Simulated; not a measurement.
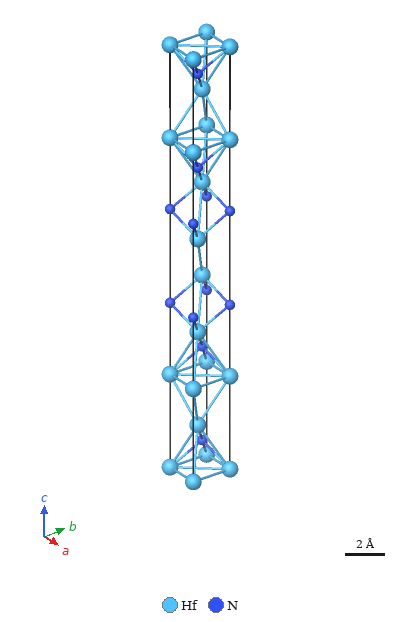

Figure 1. The input geometry (ball-and-stick view of the cell 3 times as large as that of the calculation, set on its symmetry axes, seen slightly off an axis).

Run report: Hf3N2, single-point calculation

- system: Hf3N2 (R-3m, 5 atoms in the cell)
- method: DFT, PBE, plane waves, PAW, no spin polarisation

The structure derives from a Materials Project entry.

Input
```yaml
crystal:
  lattice:
    - [1.5795371536, 0.9119462008, 7.6394546054]
    - [-1.5795371536, 0.9119462008, 7.6394546054]
    - [0.0, -1.8238924017, 7.6394546054]
  atoms:
    - { symbol: Hf, position: [0.7799109991, 0.7799109991, 0.7799109991] }
    - { symbol: Hf, position: [0.2200890009, 0.2200890009, 0.2200890009] }
    - { symbol: Hf, position: [0.0, 0.0, 0.0] }
    - { symbol: "N", position: [0.6109907972, 0.6109907972, 0.6109907972] }
    - { symbol: "N", position: [0.3890092028, 0.3890092028, 0.3890092028] }
basis:
  ecutwfc: 420
  precision: f64
kpoints:
  mp_grid: { grid: [12, 12, 12] }
hamiltonian:
  xc: pbe
scf:
  occupations: { method: gaussian, width: 0.1 }
  convergence: { dr2_threshold: 1.0e-11 }
  eigensolver: { kind: davidson }
output:
  forces: true
  eigenvalues: true
  stress: true
```

Run on 1 thread of Intel Xeon (Granite Rapids), 32 GiB of memory available, shared host.

Run as:
```bash
dft run input.yaml --threads 1 --pin off --max-ram 2560MiB --backend cpu --events-out ev --progress --plain --runs-dir out
```

What the program printed
```
basis.fft_grid_basis auto: the FFT boxes are laid along the combinations [[1, 0, -1], [0, 1, -1], [0, 0, 1]] of the cell's own vectors, 3.159, 3.159 and 7.854 Å long. The dense box has 24×24×54 points. Along the cell's own vectors, as sized, it would have 54×54×54, 5.06 times as many. Of the 12 symmetry operations that the crystal satisfies within crystal.symmetry.tolerance (time reversal apart; of a slab, those that keep its plane) the dense box along the cell's own vectors carries 12, and the one as laid loses 8 of those. basis.fft_grid_basis: typed keeps the cell's own vectors: state it where this run's energies or levels are differenced outside the engine with another run's, or held beside a run that keeps those vectors.
Engine: dft, x86_64-unknown-linux-gnu
Pseudopotentials: kind: paw
Pseudopotential: Hf, paw, valence charge 26, recommended cutoff 420 eV (normal), Hf.paw
Pseudopotential: N, paw, valence charge 5, recommended cutoff 420 eV (normal), N.paw
Functional definition: PBE
  parameter kappa = 0.804
  parameter beta = 0.06672455060314922
  exchange = pbe_x(kappa = kappa, mu = beta*pi^2/3)
  correlation = pbe_c(beta = beta)
Crystal: 5 atoms, lattice volume = 66.026 Å³
Basis set: ecut = 420 eV, 1279 PW (Γ), FFT grids on a1−a3, a2−a3, a3, exchange–correlation on 48×48×108 points (8 copies of the dense FFT grid, shifted against one another)
Bands: 53, of which v1, the nominal top of the filled ones, is band 44 counted from 1 (43 counted from 0)
Symmetry: 12 space group operations
Space group: R-3m (ITA 166), of the structure as read, at distance tolerance 4.0e-5 Å
k-points: 189 of 1728
Non-local potential: Hf, projectors of the file, l = 0: 3, l = 1: 2, l = 2: 2, l = 3: 3
Non-local potential: N, projectors of the file, l = 0: 2, l = 1: 2, l = 2: 1
PAW form: soft (Blöchl's): semilocal exchange-correlation on the pseudo side does not see the compensation charge
PAW one-centre angular grid: Hf, 590 points (default); XC on 64 Gauss nodes
PAW one-centre angular grid: N, 110 points (default); XC on 64 Gauss nodes
Initial density: superposition of atomic densities (neutral atoms: chi_scale 0, normalization atom), corrected by the library's trained network
Initial wavefunctions: pseudopotential atomic-orbital guess
Functional: x = pbe(κ = 0.804, μ = 0.2195149727645171), c = pbe(β = 0.06672455060314922)
SCF iter   1: F=—  HF=-47939.011448 eV  |F-HF|=—  |Δ(HF+E_count)|=         —  Δρ=9.72e-3  dr2=3.77e-1  ethr=1.77e-3  ⟨swp⟩=5.2  Hψ=37742  notcnv=0
preconditioner: auto → Kerker (q_TF=auto, 2.862 Å⁻¹)  [metal: Δε(μ)=0.021 eV  Ē_g=17.989 eV  σ=0.100 eV  W_gap=0.12  n_scr=30 (ndim 8)  ℏωp=41.4 eV  f_vac=0.000  D(μ)=1.17/eV (n_scr^D=4)]
SCF iter   2: F=—  HF=-47938.985800 eV  |F-HF|=—  |Δ(HF+E_count)|=   2.56e-2  Δρ=5.92e-3  dr2=1.73e-1  ethr=4.28e-4  ⟨swp⟩=2.2  Hψ=18803  notcnv=0  defer=10
iter 3 solved again at ethr=6.74e-6 eV; its pass at ethr=1.96e-4 eV (dr2=5.93e-3 eV) is discarded
SCF iter   3: F=—  HF=-47938.970643 eV  |F-HF|=—  |Δ(HF+E_count)|=   1.52e-2  Δρ=1.85e-3  dr2=5.86e-3  ethr=6.74e-6  ⟨swp⟩=3.1  Hψ=43111  notcnv=0  defer=5
SCF iter   4: F=—  HF=-47938.966082 eV  |F-HF|=—  |Δ(HF+E_count)|=   4.56e-3  Δρ=1.26e-3  dr2=1.51e-3  ethr=6.65e-6  ⟨swp⟩=4.0  Hψ=26664  notcnv=0  defer=2
SCF iter   5: F=—  HF=-47938.965812 eV  |F-HF|=—  |Δ(HF+E_count)|=   2.70e-4  Δρ=4.15e-4  dr2=6.32e-4  ethr=1.71e-6  ⟨swp⟩=3.1  Hψ=21748  notcnv=0
SCF iter   6: F=—  HF=-47938.965655 eV  |F-HF|=—  |Δ(HF+E_count)|=   1.57e-4  Δρ=1.58e-4  dr2=5.34e-5  ethr=7.19e-7  ⟨swp⟩=3.0  Hψ=20255  notcnv=0
SCF iter   7: F=—  HF=-47938.965679 eV  |F-HF|=—  |Δ(HF+E_count)|=   2.40e-5  Δρ=1.26e-4  dr2=1.25e-5  ethr=6.07e-8  ⟨swp⟩=4.0  Hψ=26055  notcnv=0
SCF iter   8: F=—  HF=-47938.965677 eV  |F-HF|=—  |Δ(HF+E_count)|=   1.20e-6  Δρ=7.60e-5  dr2=3.68e-6  ethr=1.42e-8  ⟨swp⟩=4.0  Hψ=28239  notcnv=0
SCF iter   9: F=—  HF=-47938.965676 eV  |F-HF|=—  |Δ(HF+E_count)|=   9.78e-7  Δρ=2.01e-5  dr2=7.76e-7  ethr=4.18e-9  ⟨swp⟩=3.0  Hψ=22040  notcnv=0
SCF iter  10: F=—  HF=-47938.965676 eV  |F-HF|=—  |Δ(HF+E_count)|=   1.01e-7  Δρ=6.50e-6  dr2=4.22e-8  ethr=8.82e-10  ⟨swp⟩=3.0  Hψ=18825  notcnv=0
SCF iter  11: F=—  HF=-47938.965676 eV  |F-HF|=—  |Δ(HF+E_count)|=   2.90e-9  Δρ=2.30e-6  dr2=4.31e-9  ethr=4.79e-11  ⟨swp⟩=4.0  Hψ=30560  notcnv=0
SCF iter  12: F=—  HF=-47938.965676 eV  |F-HF|=—  |Δ(HF+E_count)|=   2.41e-9  Δρ=9.77e-7  dr2=7.37e-10  ethr=4.90e-12  ⟨swp⟩=3.1  Hψ=25490  notcnv=0
SCF iter  13: F=—  HF=-47938.965676 eV  |F-HF|=—  |Δ(HF+E_count)|=  1.09e-10  Δρ=3.36e-7  dr2=8.32e-11  ethr=1.00e-12  ⟨swp⟩=4.0  Hψ=20802  notcnv=0
SCF iter  14: F=—  HF=-47938.965676 eV  |F-HF|=—  |Δ(HF+E_count)|=    0.00e0  Δρ=9.91e-8  dr2=7.01e-12  ethr=1.00e-12  ⟨swp⟩=2.0  Hψ=18361  notcnv=0
SCF iter  15: F=-47938.965676 eV  HF=-47938.965676 eV  |F-HF|=1.46e-11  |Δ(HF+E_count)|=    0.00e0  Δρ=4.29e-8  dr2=9.16e-13  ethr=1.00e-12  ⟨swp⟩=2.0  Hψ=18361  notcnv=0
the search or the solves at the SCF's close seem to have found levels that the self-consistency loop had missed (the run counts 2). By its estimate they hold under 1e-12 electrons; where the run keeps them, the occupations were computed again with them
SCF 1 converged in 15 iterations: F = -47938.965676 eV  dr2 = 9.16e-13
  Residual-converged pass: ⟨swp⟩=4.6  Hψ=34915  notcnv=0  max |occ|·‖R‖ = 1.0e-8 eV (tolerance 1.0e-8 eV)  dr2=1.24e-12  dr2_onsite=1.11e-12  max |Δocc| = 2.9e-8
  greatest PAW one-centre occupation: 0.998 electrons in one spin orbital (limit 2), on the Hf atom at site 1 (counted from 0), in its partial waves of l = 0
```

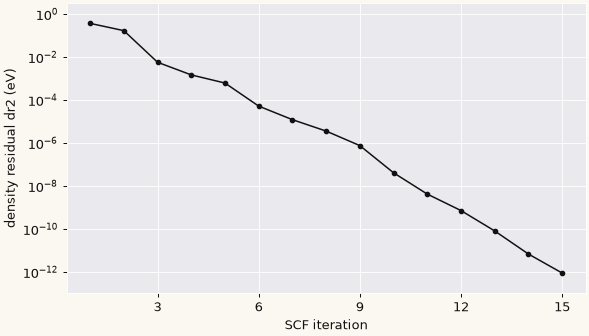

Figure 2. Convergence of the self-consistent field: density residual dr2 against the SCF iteration. The residual falls at every step.

```
SCF converged after 15 iterations
Free energy (F): -47938.965676 eV
Harris-Foulkes:  -47938.965676 eV  (|F-HF|=1.46e-11)
Internal energy: -47938.958754 eV  (E = F + TS)
E sigma→0 (E₀):  -47938.962215 eV
Entropy (-TS):   -0.006922 eV (-1.384 meV/atom)
Fermi energy:    22.935149 eV
--- Per-component energies (eV) ---
  E_band       = 468.774565
  E_kinetic    = 1544.407009
  E_local      = -14285.248421  (includes V_loc(G=0)·N_el)
  E_nonlocal   = -3639.765236
  E_hartree    = 6791.689282
  E_xc         = -1026.126674
  E_vxc        = -959.419551  (∫ρ·V_xc dr)
  E_paw        = -21039.812800  (= ΣΔE_a)
  E_vpaw       = 4225.422021  (= ΣTr[D̂ρ^β])
  E_aug_tail   = 0.000189  (compensation charges beyond the density's cutoff)
  E_ewald      = -16284.102104
  E_smearing   = -0.006922  (= −TS)
  E_closure    = 0.000000  (closes the sum)
  Σ components = -47938.965676   (vs F -47938.965676, Δ=0.00e0)
--- Forces (eV/Å), atoms counted from 1 ---
  atom   1  Hf     0.00000000    -0.00000000     0.00064252
  atom   2  Hf    -0.00000000     0.00000000    -0.00064252
  atom   3  Hf     0.00000000    -0.00000000     0.00000000
  atom   4  N     -0.00000000    -0.00000000     0.00083967
  atom   5  N      0.00000000     0.00000000    -0.00083967
  max |Σ_I F_I| component: 1.50e-17 eV/Å
--- Stress (GPa, compression-positive) ---
       14.654034       0.000000       0.000000
        0.000000      14.654034       0.000000
        0.000000       0.000000      14.643735
  P = ⅓ Tr σ = 14.6506 GPa (146.506 kbar)
--- Band table (eV; the first three rows and the last of 189) ---
  k-point 0: bands = ["-39.4968", "-38.6083", "-38.5609", "-8.5547", "-7.9738", "-7.9738", "-7.7372", "-7.0930", "-7.0343", "-7.0343", "-6.9521", "-6.9521", "6.1859", "7.7083", "10.5933", "10.5933", "10.5938", "10.6469", "10.6563", "10.6563", "10.6824", "11.4622", "11.4736", "11.4736", "11.4828", "11.4828", "11.4848", "11.4944", "11.4983", "11.5262", "11.5262", "11.5371", "11.5371", "11.5684", "11.5708", "14.9065", "17.5151", "17.5151", "17.7174", "19.3400", "19.3400", "19.9575", "23.2389", "23.4985", "23.7745", "23.7745", "24.8504", "24.8504", "25.1062", "25.1062", "25.9314", "26.9520", "27.4013"]
  k-point 1: bands = ["-39.4935", "-38.6046", "-38.5586", "-8.5405", "-8.0435", "-7.9862", "-7.7076", "-7.1310", "-7.0483", "-7.0476", "-7.0026", "-6.9603", "6.3003", "7.6833", "10.5950", "10.5967", "10.5975", "10.6483", "10.6530", "10.6556", "10.6768", "11.4667", "11.4714", "11.4759", "11.4813", "11.4855", "11.4875", "11.4975", "11.5040", "11.5241", "11.5250", "11.5355", "11.5364", "11.5639", "11.5661", "15.1014", "17.1777", "17.5746", "18.0948", "18.6846", "19.2431", "20.3274", "22.5212", "23.5386", "23.9296", "23.9752", "24.7289", "24.7736", "25.6213", "25.6761", "26.0962", "26.7208", "27.4301"]
  k-point 2: bands = ["-39.4847", "-38.5945", "-38.5525", "-8.5018", "-8.2105", "-8.0197", "-7.6489", "-7.2459", "-7.1473", "-7.0832", "-7.0620", "-6.9832", "6.6049", "7.6127", "10.6016", "10.6057", "10.6080", "10.6418", "10.6529", "10.6541", "10.6630", "11.4673", "11.4785", "11.4816", "11.4824", "11.4928", "11.4944", "11.5023", "11.5141", "11.5218", "11.5221", "11.5325", "11.5326", "11.5520", "11.5556", "15.6250", "16.9062", "17.6759", "17.7088", "18.4443", "19.0178", "20.6477", "21.7025", "22.9775", "24.3776", "24.4919", "25.0234", "25.0728", "25.3740", "26.5287", "26.6184", "27.2274", "27.5004"]
  k-point 188: bands = ["-39.4967", "-38.6090", "-38.5602", "-8.6015", "-7.9739", "-7.9739", "-7.5626", "-7.2245", "-7.0330", "-7.0330", "-6.9533", "-6.9533", "6.2759", "7.5981", "10.5911", "10.5934", "10.5934", "10.6388", "10.6563", "10.6563", "10.6824", "11.4508", "11.4692", "11.4781", "11.4781", "11.4790", "11.4790", "11.4834", "11.5283", "11.5283", "11.5340", "11.5340", "11.5366", "11.5684", "11.5708", "15.2198", "16.9869", "17.5643", "17.5643", "19.2299", "19.2299", "21.3255", "21.9127", "23.4266", "23.4266", "24.5449", "24.6006", "25.8124", "25.8124", "26.0647", "26.0647", "26.7786", "26.7786"]
```

Summary

```json
{"quantity": "outcome", "value": "converged"}
{"quantity": "space group (tolerance 0.01 Å)", "value": "R-3m (166)"}
{"quantity": "electrons treated", "value": "88"}
{"quantity": "free energy", "value": "−47938.9657 eV"}
{"quantity": "Fermi energy", "value": "22.935 eV"}
{"quantity": "gap on the k-point mesh", "value": "none (metallic)"}
{"quantity": "pressure", "value": "14.65 GPa"}
{"quantity": "largest force (length of the vector)", "value": "0.001 eV/Å"}
{"quantity": "wall time", "value": "40 s"}
{"quantity": "peak memory", "value": "0.67 GiB"}
```

Remarks

Settings chosen away from the usual ones: scf.convergence.dr2_threshold set to 1e-11; scf.eigensolver.kind set to davidson; basis.precision set to f64. Spin–orbit coupling is left out, which matters for Hf. The cell is under a pressure of 14.7 GPa at this level, so it is not at its equilibrium volume.
